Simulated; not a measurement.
# MgBr₂: crystal structure

MgBr₂, trigonal, space group P3̄m1 (No. 164), a = 3.764 Å and c = 6.109 Å. The picture shows the structure after relaxing cell and atoms with LDA.

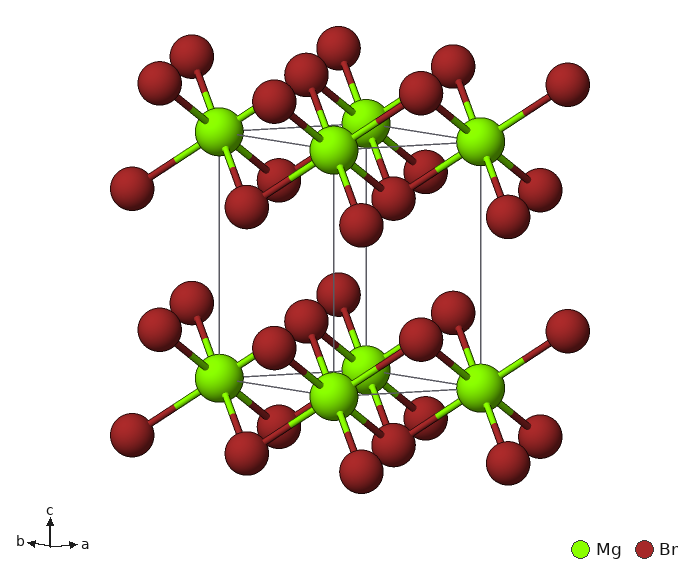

The frame is the conventional cell. Atoms beyond the cell are drawn where they complete the neighbours of those inside.

Each Mg has six Br neighbours, 2.64 Å away, at the corners of an octahedron. The MgBr₆ octahedra share edges with one another. Each Br is bound to three Mg. The bonds drawn link the atoms into layers; none run from one layer to the next.

The conventional cell holds 1 formula unit in 74.9 Å³, which makes a density of 4.08 g/cm³.

Measured cost: 4.4 s on 1 thread of AMD EPYC 9R45 (Zen 5), shared host (cell relaxation, LDA, MgBr2, 3 atoms, k-mesh 8×8×4, cutoff 420 eV).
